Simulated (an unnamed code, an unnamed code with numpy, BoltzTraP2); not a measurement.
# How the level of theory moves the band edges of ZnO (zincite), part 2 of 2

Wanted: gap, extrema and masses of ZnO (zincite) under several levels of theory at one cell.

unnamed code; DFT PBE, scalar-relativistic, plane waves, PAW (the session's first sound run).

So far, gap on the ground-state mesh (eV): step 2 (the cell as tabulated, PBE) 0.804; step 5 (effective masses, LDA) 0.735; step 6 (ground state, PBEsol) 0.699; step 7 (effective masses, PBEsol) 0.699; step 8 (ground state, r2SCAN) 1.23.

## Step 9: Curvature at the band edges, r2SCAN

Level of this step: DFT r2SCAN, scalar-relativistic, plane waves, PAW (unnamed code).

Against step 7, at the same geometry, the functional and the cutoff change.

Input file input.yaml:

```yaml
crystal:
  lattice:
    - [3.2493078425, 0.0, 0.0]
    - [-1.6246539213, 2.8139831363, 0.0]
    - [0.0, 0.0, 5.205709]
  atoms:
    - { symbol: Zn, position: [0.3333333333, 0.6666666667, 0.4989844651] }
    - { symbol: Zn, position: [0.6666666667, 0.3333333333, -0.0010155349] }
    - { symbol: O, position: [0.6666666667, 0.3333333333, 0.3800255349] }
    - { symbol: O, position: [0.3333333333, 0.6666666667, 0.8800255349] }
kpoints:
  mp_grid: { grid: [9, 9, 6] }
hamiltonian:
  xc: r2scan
scf:
  occupations: { method: gaussian, width: 0.01 }
  n_extra_bands: 10
output:
  eigenvalues: true
  eigenstates:
    kpoints:
      - [0.0, 0.0, 0.0]
      - [0.004137147, -0.002068574, 0.0]
      - [0.0, 0.003582875, 0.0]
      - [0.0, 0.0, 0.006628115]
      - [0.002925405, 0.001070772, 0.0]
      - [0.002925405, -0.003996177, 0.0]
      - [0.002925405, -0.001462702, 0.004686785]
      - [0.002925405, -0.001462702, -0.004686785]
      [... 98 more points cut here ...]
checkpoint:
  read: start.run
  write: ck
  compress: false
  write_wavefunctions: false
  write_every: 100000
```

The cutoff isn't typed and follows the default for these files.

The run is started by

```sh
> dft run input.yaml --threads 4 --pin off --max-ram 9216MiB --backend cpu --events-out ev --progress --plain --runs-dir out
```

Numbers of over 12 decimals in the logs are rounded to 6 here.

The log of the run:

```text
[...]
Crystal: 4 atoms, lattice volume = 47.598 Å³
Basis set: ecut = 500 eV, 1213 PW (Γ), exchange–correlation on 96×96×160 points (64 copies of the dense FFT grid, shifted against one another)
Bands: 28, of which v1, the nominal top of the filled ones, is band 18 counted from 1 (17 counted from 0)
Symmetry: 12 space group operations
[...]
k-points: 48 of 486 (time reversal used)
[...]
--- Band table (eV; the first three rows and the last of 48) ---
  k-point 0: bands = [... 14 lower, 6.0432, 6.7590, 6.8506, 6.8506, 8.0833, 12.6883, 15.7028, 20.5286, ... 6 higher]
  k-point 1: bands = [... 14 lower, 6.0986, 6.2605, 6.7981, 6.7981, 8.6762, 12.4267, 15.9363, 20.5290, ... 6 higher]
  k-point 2: bands = [... 14 lower, 6.2492, 6.2492, 6.6532, 6.6532, 9.7072, 11.7359, 16.6060, 19.1761, ... 6 higher]
  k-point 47: bands = [... 14 lower, 4.1236, 4.1236, 5.5999, 5.5999, 15.3790, 15.3790, 15.5656, 15.5656, ... 6 higher]
[key lines of the parts left out:]
SCF converged after 2 iterations
Free energy (F): -7789.851266 eV
Fermi energy:    7.466993 eV
```

Run time: 7 s. Hardware: 4 threads of Arm Neoverse V2, shared host; peak memory 0.47 GiB; 27 s of CPU time.

Numbers from this step:

```yaml
gap: 1.233 eV
least_direct_gap_at_the_extrema: 1.233 eV
```

Principal masses from central differences at 0.008 and 0.03 1/Å; none where several bands meet, where no mass tensor could be fitted or where the gap at the point is too small for a parabola. Band extrema:

| band | point | k1 | k2 | k3 | valleys in the zone | degeneracy | E - E_VBM (eV) | direct gap there (eV) | m1 (m_e) | m2 (m_e) | m3 (m_e) | DOS mass of one valley (m_e) | conductivity mass (m_e) | non-parabolicity (1/eV) |
| --- | --- | --- | --- | --- | --- | --- | --- | --- | --- | --- | --- | --- | --- | --- |
| conduction | Γ | 0 | 0 | 0 | 1 | 1 | 1.233 | 1.233 | 0.186 | 0.186 | 0.186 | 0.186 | 0.186 | - |
| valence | Γ | 0 | 0 | 0 | 1 | 2 | 0 | 1.233 | - | - | - | - | - | - |

The gap goes from 0.80 eV at the first level to 1.23 eV.

## Step 10: Ground state, PBE with spin–orbit coupling

This step: DFT PBE, spin-orbit coupling, plane waves, PAW (unnamed code).

Input file input.yaml:

```yaml
crystal:
  lattice:
    - [3.2493078425, 0.0, 0.0]
    - [-1.6246539213, 2.8139831364, 0.0]
    - [0.0, 0.0, 5.205709]
  atoms:
    - { symbol: Zn, position: [0.3333333333, 0.6666666667, 0.4989844651] }
    - { symbol: Zn, position: [0.6666666667, 0.3333333333, -0.0010155349] }
    - { symbol: O, position: [0.6666666667, 0.3333333333, 0.3800255349] }
    - { symbol: O, position: [0.3333333333, 0.6666666667, 0.8800255349] }
kpoints:
  mp_grid: { grid: [9, 9, 6] }
hamiltonian:
  xc: pbe
  pseudopotentials: { kind: paw_fr }
scf:
  occupations: { method: gaussian, width: 0.01 }
output:
  forces: true
  stress: true
  eigenvalues: true
  populations: true
magnetization:
  noncollinear: true
  spin_orbit: true
```

The log of the run:

```text
[...]
non-collinear run that drives no moment, with spin-orbit: no starting moment large enough to seed its density (crystal.atoms[].spin), no starting occupations that ask for one, no magnetisation constraint and no magnetic field, so the semilocal B_xc is pinned to zero
Crystal: 4 atoms, lattice volume = 47.598 Å³
[...]
k-point 2: bands = [... 32 lower, 7.0158, 7.0158, 7.0494, 7.0494, 9.6767, 9.6767, 11.5847, 11.5847, ... 4 higher]
  k-point 47: bands = [... 32 lower, 5.9993, 5.9993, 6.0132, 6.0132, 15.2315, 15.2315, 15.2362, 15.2362, ... 4 higher]
--- Löwdin populations: 4 sites ---
  site symbol       q [e]
     0     Zn     10.5734
     1     Zn     10.5734
     2      O      7.2542
     3      O      7.2542
  spilling = 0.009579 (of n_electrons = 36.000000)
[key lines of the parts left out:]
SCF converged after 9 iterations
Magnetization: |M| = 0.0000 μB,  M = (+0.0000, +0.0000, +0.0000) μB
Free energy (F): -7773.803852 eV
Fermi energy:    7.636540 eV
P = ⅓ Tr σ = 4.8869 GPa (48.869 kbar)
```

Wall time 8.4 s (4 threads); peak memory 0.6 GiB.

This step gave:

| Property | Result |
| --- | --- |
| free energy | -7773.8039 eV |
| pressure | 4.887 GPa |
| energy per atom | -1943.4510 eV |
| gap on the ground-state mesh | 0.7841 eV |
| direct gap on the ground-state mesh | 0.7841 eV |

Between step 4 and this run (PBE spin-orbit) the value for the gap on the ground-state mesh moves from 0.735 eV to 0.784 eV.

## Step 11: Curvature at the band edges, PBE with spin–orbit coupling

Edit input.yaml of step 10 so:

```diff
@@ -3,3 +3,3 @@
     - [3.2493078425, 0.0, 0.0]
-    - [-1.6246539213, 2.8139831364, 0.0]
+    - [-1.6246539213, 2.8139831363, 0.0]
     - [0.0, 0.0, 5.205709]
@@ -17,7 +17,16 @@
   occupations: { method: gaussian, width: 0.01 }
+  n_extra_bands: 20
 output:
-  forces: true
-  stress: true
   eigenvalues: true
-  populations: true
+  eigenstates:
+    kpoints:
+      - [0.0, 0.0, 0.0]
+      - [0.004137147, -0.002068574, 0.0]
+      - [0.0, 0.003582875, 0.0]
+      - [0.0, 0.0, 0.006628115]
+      - [0.002925405, 0.001070772, 0.0]
+      - [0.002925405, -0.003996177, 0.0]
+      - [0.002925405, -0.001462702, 0.004686785]
+      - [0.002925405, -0.001462702, -0.004686785]
+      [... 98 more points cut here ...]
 magnetization:
@@ -25 +34,7 @@
   spin_orbit: true
+checkpoint:
+  read: start.run
+  write: ck
+  compress: false
+  write_wavefunctions: false
+  write_every: 100000
```

The log of the run:

```text
[...]
Crystal: 4 atoms, lattice volume = 47.598 Å³
Basis set: ecut = 420 eV, 941 PW (Γ)
Bands: 56, of which v1, the nominal top of the filled ones, is band 36 counted from 1 (35 counted from 0)
Symmetry: 12 space group operations + 12 with time reversal
[...]
k-points: 48 of 486 (time reversal used)
[...]
k-point 0: bands = [... 32 lower, 7.2118, 7.2118, 7.2444, 7.2444, 8.0286, 8.0286, 12.4422, 12.4422, ... 16 higher]
  k-point 1: bands = [... 32 lower, 7.1591, 7.1591, 7.1906, 7.1906, 8.6720, 8.6720, 12.2115, 12.2115, ... 16 higher]
  k-point 2: bands = [... 32 lower, 7.0157, 7.0157, 7.0494, 7.0494, 9.6767, 9.6767, 11.5848, 11.5848, ... 16 higher]
  k-point 47: bands = [... 32 lower, 5.9993, 5.9993, 6.0131, 6.0131, 15.2314, 15.2314, 15.2361, 15.2361, ... 16 higher]
[key lines of the parts left out:]
SCF converged after 3 iterations
Magnetization: |M| = 0.0000 μB,  M = (+0.0000, +0.0000, +0.0000) μB
Free energy (F): -7773.803949 eV
Fermi energy:    7.636503 eV
```

Wall time 25 s (4 threads); peak memory 0.63 GiB.

This step gave:

```
gap                             : 0.7841 eV
valence splittings              : 0.0327, 0.1079 eV below the top, at the valence-band maximum
least direct gap at the extrema : 0.7841 eV
```

Principal masses from central differences at 0.008 and 0.03 1/Å; none where several bands meet, where no mass tensor could be fitted or where the gap at the point is too small for a parabola; none for the valence maximum, since another band lies close below it and the curvature changes within a few kT or between the two step lengths. Band extrema:

| band | point | k1 | k2 | k3 | valleys in the zone | degeneracy | E - E_VBM (eV) | direct gap there (eV) | m1 (m_e) | m2 (m_e) | m3 (m_e) | DOS mass of one valley (m_e) | conductivity mass (m_e) | non-parabolicity (1/eV) |
| --- | --- | --- | --- | --- | --- | --- | --- | --- | --- | --- | --- | --- | --- | --- |
| conduction | Γ | 0 | 0 | 0 | 1 | 2 | 0.7841 | 0.7841 | 0.144 | 0.144 | 0.148 | 0.146 | 0.146 | - |
| valence | Γ | 0 | 0 | 0 | 1 | 2 | 0 | 0.7841 | - | - | - | - | - | - |

The gap goes from 0.80 eV at the first level to 0.78 eV, with spin–orbit coupling as the only change.

## Step 12: Self-consistent run, r2SCAN with spin–orbit coupling

The same cell under r2SCAN with spin–orbit coupling, with the cutoff that its files recommend.

This step: DFT r2SCAN, spin-orbit coupling, plane waves, PAW (unnamed code).

Input file input.yaml:

```yaml
crystal:
  lattice:
    - [3.2493078425, 0.0, 0.0]
    - [-1.6246539213, 2.8139831364, 0.0]
    - [0.0, 0.0, 5.205709]
  atoms:
    - { symbol: Zn, position: [0.3333333333, 0.6666666667, 0.4989844651] }
    - { symbol: Zn, position: [0.6666666667, 0.3333333333, -0.0010155349] }
    - { symbol: O, position: [0.6666666667, 0.3333333333, 0.3800255349] }
    - { symbol: O, position: [0.3333333333, 0.6666666667, 0.8800255349] }
kpoints:
  mp_grid: { grid: [9, 9, 6] }
hamiltonian:
  xc: r2scan
  pseudopotentials: { kind: paw_fr }
scf:
  occupations: { method: gaussian, width: 0.01 }
output:
  forces: true
  stress: true
  eigenvalues: true
  populations: true
magnetization:
  noncollinear: true
  spin_orbit: true
```

The log of the run:

```text
[...]
Crystal: 4 atoms, lattice volume = 47.598 Å³
Basis set: ecut = 500 eV, 1213 PW (Γ), exchange–correlation on 96×96×160 points (64 copies of the dense FFT grid, shifted against one another)
Bands: 44, of which v1, the nominal top of the filled ones, is band 36 counted from 1 (35 counted from 0)
Symmetry: 12 space group operations + 12 with time reversal
[...]
k-point 2: bands = [... 32 lower, 6.6375, 6.6375, 6.6733, 6.6733, 9.7075, 9.7075, 11.7361, 11.7361, ... 4 higher]
  k-point 47: bands = [... 32 lower, 5.5949, 5.5949, 5.6095, 5.6095, 15.3646, 15.3646, 15.3916, 15.3916, ... 4 higher]
--- Löwdin populations: 4 sites ---
  site symbol       q [e]
     0     Zn     10.5420
     1     Zn     10.5420
     2      O      7.2906
     3      O      7.2906
  spilling = 0.009300 (of n_electrons = 36.000000)
[key lines of the parts left out:]
SCF converged after 9 iterations
Magnetization: |M| = 0.0000 μB,  M = (+0.0000, +0.0000, +0.0000) μB
Free energy (F): -7785.331523 eV
Fermi energy:    7.477543 eV
P = ⅓ Tr σ = -1.1413 GPa (-11.413 kbar)
```

Run time: 19 s. Hardware: 4 threads; peak memory 0.76 GiB; 75 s of CPU time.

Numbers from this step:

| Item | Value |
| --- | --- |
| free energy | -7785.3315 eV |
| pressure | -1.141 GPa |
| energy per atom | -1946.3329 eV |
| gap on the ground-state mesh | 1.213 eV |
| direct gap on the ground-state mesh | 1.213 eV |

Against step 10 (now r2SCAN spin-orbit and cutoff 500 eV), the gap on the ground-state mesh goes from 0.784 to 1.21 eV. The first move goes the expected way: in the generalised Kohn-Sham scheme the meta-GGA's τ-dependent potential widens gaps.

## Step 13: Curvature at the band edges, r2SCAN with spin–orbit coupling

The geometry of step 11 again, with the functional and the cutoff changed.

Edit input.yaml of step 12 so:

```diff
@@ -3,3 +3,3 @@
     - [3.2493078425, 0.0, 0.0]
-    - [-1.6246539213, 2.8139831364, 0.0]
+    - [-1.6246539213, 2.8139831363, 0.0]
     - [0.0, 0.0, 5.205709]
@@ -17,7 +17,16 @@
   occupations: { method: gaussian, width: 0.01 }
+  n_extra_bands: 20
 output:
-  forces: true
-  stress: true
   eigenvalues: true
-  populations: true
+  eigenstates:
+    kpoints:
+      - [0.0, 0.0, 0.0]
+      - [0.004137147, -0.002068574, 0.0]
+      - [0.0, 0.003582875, 0.0]
+      - [0.0, 0.0, 0.006628115]
+      - [0.002925405, 0.001070772, 0.0]
+      - [0.002925405, -0.003996177, 0.0]
+      - [0.002925405, -0.001462702, 0.004686785]
+      - [0.002925405, -0.001462702, -0.004686785]
+      [... 98 more points cut here ...]
 magnetization:
@@ -25 +34,7 @@
   spin_orbit: true
+checkpoint:
+  read: start.run
+  write: ck
+  compress: false
+  write_wavefunctions: false
+  write_every: 100000
```

The log of the run:

```text
[...]
Crystal: 4 atoms, lattice volume = 47.598 Å³
Basis set: ecut = 500 eV, 1213 PW (Γ), exchange–correlation on 96×96×160 points (64 copies of the dense FFT grid, shifted against one another)
Bands: 56, of which v1, the nominal top of the filled ones, is band 36 counted from 1 (35 counted from 0)
Symmetry: 12 space group operations + 12 with time reversal
[...]
k-point 0: bands = [... 32 lower, 6.8367, 6.8367, 6.8714, 6.8714, 8.0838, 8.0838, 12.6886, 12.6886, ... 16 higher]
  k-point 1: bands = [... 32 lower, 6.7838, 6.7838, 6.8173, 6.8173, 8.6767, 8.6767, 12.4269, 12.4269, ... 16 higher]
  k-point 2: bands = [... 32 lower, 6.6376, 6.6376, 6.6734, 6.6734, 9.7075, 9.7075, 11.7361, 11.7361, ... 16 higher]
  k-point 47: bands = [... 32 lower, 5.5950, 5.5950, 5.6096, 5.6096, 15.3647, 15.3647, 15.3916, 15.3916, ... 16 higher]
[key lines of the parts left out:]
SCF converged after 2 iterations
Magnetization: |M| = 0.0000 μB,  M = (+0.0000, +0.0000, +0.0000) μB
Free energy (F): -7785.331523 eV
Fermi energy:    7.477604 eV
```

Run time: 32 s. Hardware: 4 threads; peak memory 0.8 GiB.

Numbers from this step:

- gap: 1.212 eV
- valence splittings: 0.0347, 0.1132 eV below the top, at the valence-band maximum
- gap on the ground-state mesh: 1.212 eV
- direct gap on the ground-state mesh: 1.212 eV
- least direct gap at the extrema: 1.212 eV

Principal masses from central differences at 0.008 and 0.03 1/Å; none where several bands meet, where no mass tensor could be fitted or where the gap at the point is too small for a parabola; none for the valence maximum, since another band lies close below it and the curvature changes within a few kT or between the two step lengths. Band extrema:

| band | point | k1 | k2 | k3 | valleys in the zone | degeneracy | E - E_VBM (eV) | direct gap there (eV) | m1 (m_e) | m2 (m_e) | m3 (m_e) | DOS mass of one valley (m_e) | conductivity mass (m_e) | non-parabolicity (1/eV) |
| --- | --- | --- | --- | --- | --- | --- | --- | --- | --- | --- | --- | --- | --- | --- |
| conduction | Γ | 0 | 0 | 0 | 1 | 2 | 1.212 | 1.212 | 0.186 | 0.186 | 0.186 | 0.186 | 0.186 | - |
| valence | Γ | 0 | 0 | 0 | 1 | 2 | 0 | 1.212 | - | - | - | - | - | - |

The gap goes from 0.80 eV at the first level to 1.21 eV.

## Step 14: The levels side by side

This step: a comparison of the levels above (unnamed code with numpy post-processing).

Conductivity masses. Electrons: from the curvature at the edge. Holes: thermal values at 300 K, over all valleys and branches. CPU times add up the ground-state, band and mass runs of each level on shared hosts; where the first level's ground state is a relaxation, they do not compare like with like.

| level | gap (eV) | VBM | CBM | electron conductivity mass (mₑ) | hole conductivity mass (mₑ) | CPU (s) |
| --- | --- | --- | --- | --- | --- | --- |
| PBE, PAW | 0.804 | Γ | Γ | 0.146 | 1.97 | 85 |
| LDA, PAW | 0.735 | Γ | Γ | 0.136 | 1.99 | 48 |
| PBEsol, PAW | 0.699 | Γ | Γ | 0.131 | 1.98 | 49 |
| r2SCAN, PAW | 1.233 | Γ | Γ | 0.186 | 1.97 | 86 |
| PBE, spin-orbit coupling, PAW | 0.784 | Γ | Γ | 0.146 | 2.12 | 304 |
| r2SCAN, spin-orbit coupling, PAW | 1.212 | Γ | Γ | 0.186 | 2.07 | 456 |

## Step 15: Outcome

| Item | Value |
| --- | --- |
| PBE, PAW | gap 0.80 eV, Γ to Γ, electron conductivity mass 0.146 mₑ |
| LDA, PAW | gap 0.73 eV, Γ to Γ, electron conductivity mass 0.136 mₑ |
| PBEsol, PAW | gap 0.70 eV, Γ to Γ, electron conductivity mass 0.131 mₑ |
| r2SCAN, PAW | gap 1.23 eV, Γ to Γ, electron conductivity mass 0.186 mₑ |
| PBE, spin-orbit coupling, PAW | gap 0.78 eV, Γ to Γ, electron conductivity mass 0.146 mₑ |
| r2SCAN, spin-orbit coupling, PAW | gap 1.21 eV, Γ to Γ, electron conductivity mass 0.186 mₑ |

**Reading.** The electron mass follows the gap, from 0.13 to 0.19 mₑ, so it needs a level that gets the gap right. At the common cell the levels leave pressures from -7.1 to 4.9 GPa; each relaxed on its own would give another gap. Spin–orbit coupling changes the gap by -0.02 eV. Every level here is semilocal, and such functionals tend to give gaps that are too small, so their spread is no measure of the error. All levels share one cell, so the differences come from the level of theory, with the cutoffs and files that go with it.

Calculation against experiment:

```
                 quantity  measured              PBE              LDA           PBEsol           r2SCAN   PBE spin-orbit  r2SCAN spin-orbit
band gap (least gap) (eV)      3.38  0.80 (-2.58 eV)  0.73 (-2.65 eV)  0.70 (-2.68 eV)  1.23 (-2.15 eV)  0.78 (-2.60 eV)    1.21 (-2.17 eV)
```

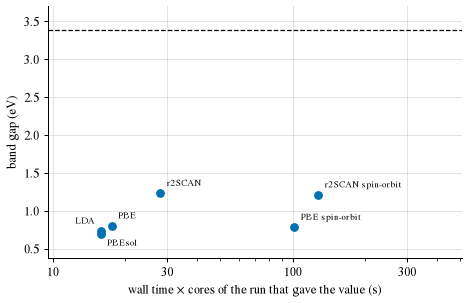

The band gap by level, against the cost of each run; the dashed line is the measured value.

Measured values from pmc:10652265 (2023).

How well it matches: For the band gap, of the levels listed nearest comes r2SCAN (-2.15 eV, a clear miss) and farthest PBEsol (-2.68 eV, a clear miss). Local and semilocal functionals usually give gaps below the measured ones. Zero-point and thermal motion shift the measured gap.

[Launcher and loader lines and one remark on files are left out of these logs.]

[Logs are printed without paths, hosts, clocks, repeated set-up lines and the standing remarks that a program may print on its own settings, such as how far it seeks lower states.]

[Hosts, paths, dates, database ids (printed as entryN), source tags and the programs' standing remarks are cut or masked in the printed files.]
